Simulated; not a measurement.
# Single-point calculation of Cu

- system: Cu (4 atoms in the cell)
- method: DFT PBE, scalar-relativistic, plane waves, PAW, no spin polarisation

The structure derives from an entry of the Crystallography Open Database. It belongs to a series of runs on one base structure; here: band edges of the strained film's bulk. Figures and captions count atoms from 1; the log counts them from 0 in places.

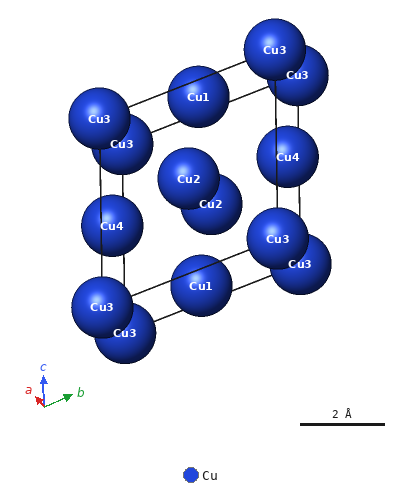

*The structure (spheres-only view of the reduced cell, seen at an oblique angle; atoms are numbered from 1 in the order of the input). An atom can appear more than once, as a periodic image.*

## Input
```yaml
crystal:
  lattice:
    - [5.4100251354, 1.7873e-06, -0.0057875479]
    - [-2.7050110199, 4.685220096, 0.0057875479]
    - [-1.3546109736, 0.7820850103, 2.0148272682]
  atoms:
    - { symbol: Cu, position: [0.0, 0.5, 0.0] }
    - { symbol: Cu, position: [0.5, 0.5, 0.0] }
    - { symbol: Cu, position: [0.0, 0.0, 0.0] }
    - { symbol: Cu, position: [0.5, 0.0, 0.0] }
basis:
  ecutwfc: 420
kpoints:
  mp_grid: { grid: [9, 9, 17] }
hamiltonian:
  xc: pbe
scf:
  occupations: { method: gaussian, width: 0.1 }
output:
  forces: true
  stress: true
  eigenvalues: true
```

Command:
```bash
dft run input.yaml --threads 8 --pin off --max-ram 20480MiB --backend cpu --events-out ev --progress --plain --runs-dir out
```

## The program's output
```
Engine: dft, aarch64-unknown-linux-gnu
Pseudopotentials: kind: paw
Pseudopotential: Cu, paw, valence charge 19, recommended cutoff 420 eV (normal), Cu.paw
Functional definition: PBE
  parameter kappa = 0.804
  parameter beta = 0.06672455060314922
  exchange = pbe_x(kappa = kappa, mu = beta*pi^2/3)
  correlation = pbe_c(beta = beta)
Crystal: 4 atoms, lattice volume = 51.021 Å³
Basis set: ecut = 420 eV, 1005 PW (Γ), exchange–correlation on 80×80×36 points (8 copies of the dense FFT grid, shifted against one another)
Bands: 46, of which v1, the nominal top of the filled ones, is band 38 counted from 1 (37 counted from 0)
Symmetry: 16 space group operations
Space group: C2/m (ITA 12), of the structure as read, at distance tolerance 3.7e-5 Å
k-points: 385 of 1377
Non-local potential: Cu, projectors of the file, l = 0: 3, l = 1: 2, l = 2: 3, l = 3: 1
PAW form: soft (Blöchl's): semilocal exchange-correlation on the pseudo side does not see the compensation charge
PAW one-centre angular grid: Cu, 590 points (default); XC on 64 Gauss nodes
Initial density: superposition of atomic densities (neutral atoms: chi_scale 0, normalization atom), corrected by the library's trained network
Initial wavefunctions: pseudopotential atomic-orbital guess
Functional: x = pbe(κ = 0.804, μ = 0.2195149727645171), c = pbe(β = 0.06672455060314922)
SCF iter   1: F=—  HF=-26500.519726 eV  |F-HF|=—  |Δ(HF+E_count)|=         —  Δρ=8.41e-4  dr2=1.10e-4  ethr=1.77e-3  ⟨swp⟩=5.1  Hψ=55638  notcnv=0  defer=390
preconditioner: auto → Kerker (q_TF=auto, 2.916 Å⁻¹)  [metal: Δε(μ)=0.012 eV  Ē_g=9.928 eV  σ=0.100 eV  W_gap=0.07  n_scr=24 (ndim 8)  ℏωp=34.5 eV  f_vac=0.000  D(μ)=0.98/eV (n_scr^D=6)]
SCF iter   2: F=—  HF=-26500.520002 eV  |F-HF|=—  |Δ(HF+E_count)|=   2.77e-4  Δρ=4.16e-4  dr2=1.95e-5  ethr=1.45e-7  ⟨swp⟩=3.0  Hψ=43714  notcnv=0  defer=400
SCF iter   3: F=—  HF=-26500.520045 eV  |F-HF|=—  |Δ(HF+E_count)|=   4.32e-5  Δρ=2.30e-4  dr2=6.90e-6  ethr=2.56e-8  ⟨swp⟩=2.0  Hψ=24544  notcnv=0  defer=400
SCF iter   4: F=—  HF=-26500.520064 eV  |F-HF|=—  |Δ(HF+E_count)|=   1.83e-5  Δρ=2.67e-5  dr2=2.09e-7  ethr=9.08e-9  ⟨swp⟩=2.0  Hψ=24702  notcnv=0  defer=400
iter 5 did not close the SCF: its close was put off for the readings that it lacked (scf_convergence_deferred on its scf_iter line)
SCF iter   5: F=-26500.520064 eV  HF=-26500.520064 eV  |F-HF|=7.47e-9  |Δ(HF+E_count)|=   1.31e-7  Δρ=1.13e-5  dr2=4.94e-8  ethr=2.75e-10  ⟨swp⟩=2.5  Hψ=23098  notcnv=0  defer=400
SCF iter   6: F=-26500.520064 eV  HF=-26500.520064 eV  |F-HF|=1.24e-9  |Δ(HF+E_count)|=   1.14e-9  Δρ=1.88e-6  dr2=1.48e-9  ethr=6.50e-11  ⟨swp⟩=6.0  Hψ=66506  notcnv=0
SCF 1 converged in 6 iterations: F = -26500.520064 eV  dr2 = 1.48e-9
  greatest PAW one-centre occupation: 1.000 electrons in one spin orbital (limit 2), on the Cu atom at site 3 (counted from 0), in its partial waves of l = 0
SCF converged after 6 iterations
Free energy (F): -26500.520064 eV
Harris-Foulkes:  -26500.520064 eV  (|F-HF|=1.24e-9)
Internal energy: -26500.515138 eV  (E = F + TS)
E sigma→0 (E₀):  -26500.517601 eV
Entropy (-TS):   -0.004926 eV (-1.232 meV/atom)
Fermi energy:    15.229194 eV
--- Per-component energies (eV) ---
  E_band       = -1543.925719
  E_kinetic    = 1196.535843
  E_local      = -16791.446701  (includes V_loc(G=0)·N_el)
  E_nonlocal   = 1563.228120
  E_hartree    = 7380.873208
  E_xc         = -355.770304
  E_vxc        = -458.929202  (∫ρ·V_xc dr)
  E_paw        = -6655.600940  (= ΣΔE_a)
  E_vpaw       = -1815.058604  (= ΣTr[D̂ρ^β])
  E_aug_tail   = 0.001084  (compensation charges beyond the density's cutoff)
  E_ewald      = -12838.335447
  E_smearing   = -0.004926  (= −TS)
  E_closure    = -0.000000  (closes the sum)
  Σ components = -26500.520064   (vs F -26500.520064, Δ=0.00e0)
--- Forces (eV/Å), atoms counted from 1 ---
  atom   1  Cu    -0.00000000     0.00000000     0.00000000
  atom   2  Cu     0.00000000     0.00000000    -0.00000000
  atom   3  Cu    -0.00000000     0.00000000    -0.00000000
  atom   4  Cu     0.00000000    -0.00000000    -0.00000000
  max |Σ_I F_I| component: 3.16e-29 eV/Å
--- Stress (GPa, compression-positive) ---
      -10.194851       0.113228       0.006168
        0.113228     -10.064106      -0.003561
        0.006168      -0.003561      -0.036652
  P = ⅓ Tr σ = -6.7652 GPa (-67.652 kbar)
--- Band table (eV; the first three rows and the last of 385) ---
  k-point 0: bands = ["-97.2298", "-97.2211", "-97.2211", "-97.2163", "-54.6518", "-54.6371", "-54.6371", "-54.5864", "-54.5759", "-54.5735", "-54.5735", "-54.5701", "-54.5562", "-54.5562", "-54.5504", "-54.5502", "6.3383", "10.4280", "10.4280", "10.7203", "11.1272", "12.1115", "12.1115", "12.1879", "12.1916", "12.6529", "12.6529", "12.6812", "13.1690", "13.1739", "13.5043", "13.5043", "13.5709", "13.6920", "13.6920", "13.7350", "13.8403", "14.1099", "14.1099", "16.7404", "18.1931", "18.1931", "21.8372", "26.2656", "29.0892", "31.4158"]
  k-point 1: bands = ["-97.2293", "-97.2210", "-97.2210", "-97.2164", "-54.6493", "-54.6352", "-54.6352", "-54.5854", "-54.5778", "-54.5760", "-54.5760", "-54.5735", "-54.5572", "-54.5572", "-54.5511", "-54.5509", "6.4747", "10.4893", "10.4893", "10.7560", "11.1660", "12.1579", "12.1579", "12.2268", "12.2301", "12.5973", "12.5973", "12.6458", "13.1469", "13.1517", "13.2278", "13.2278", "13.5078", "13.5078", "13.5567", "13.5992", "13.7789", "14.5767", "14.5767", "16.5931", "18.3832", "18.3832", "22.3312", "26.4668", "27.9778", "31.6384"]
  k-point 2: bands = ["-97.2280", "-97.2205", "-97.2205", "-97.2169", "-54.6422", "-54.6298", "-54.6298", "-54.5836", "-54.5832", "-54.5829", "-54.5829", "-54.5825", "-54.5602", "-54.5602", "-54.5531", "-54.5529", "6.8790", "10.6655", "10.6655", "10.8597", "11.2755", "12.2937", "12.2937", "12.3344", "12.3368", "12.4078", "12.4078", "12.5501", "12.7204", "12.7204", "13.0892", "13.0935", "13.2329", "13.4716", "13.5183", "13.5183", "13.6552", "15.1004", "15.1004", "16.3096", "18.9814", "18.9814", "23.6100", "26.0078", "27.0513", "31.9136"]
  k-point 384: bands = ["-97.2257", "-97.2209", "-97.2209", "-97.2201", "-54.6312", "-54.6187", "-54.6187", "-54.5890", "-54.5856", "-54.5856", "-54.5757", "-54.5665", "-54.5658", "-54.5638", "-54.5638", "-54.5606", "8.0069", "10.0829", "10.6236", "10.6236", "11.5325", "11.9112", "11.9839", "11.9839", "12.0425", "12.0425", "12.5478", "12.6997", "12.8290", "12.9561", "12.9561", "13.0542", "13.1448", "13.3252", "13.3252", "13.3315", "13.4406", "13.5006", "14.6044", "14.6044", "22.2730", "22.2730", "27.4818", "27.4818", "28.6579", "29.5342"]
```

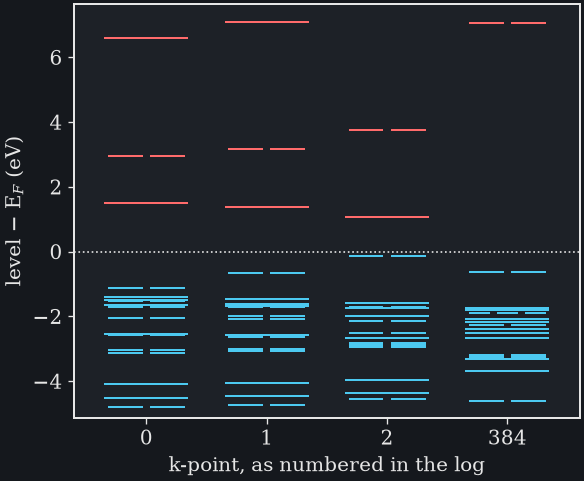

*Kohn–Sham levels near the Fermi level (dotted) at the few k-points that the log prints; levels within 0.02 eV of each other stand side by side.*

The system is metallic on the full mesh.

## Results in brief

- outcome: converged
- space group (tolerance 0.01 Å): R-3m (166)
- electrons treated: 76
- free energy: −26500.5201 eV
- Fermi energy: 15.229 eV
- gap on the k-point mesh: none (metallic)
- pressure: −6.77 GPa
- largest force (length of the vector): under 0.001 eV/Å
- hardware: 8 threads of Arm Neoverse V1, 24 GiB of memory available, shared host
- wall time: 5.8 s (CPU time 44 s)
- peak memory: 0.85 GiB
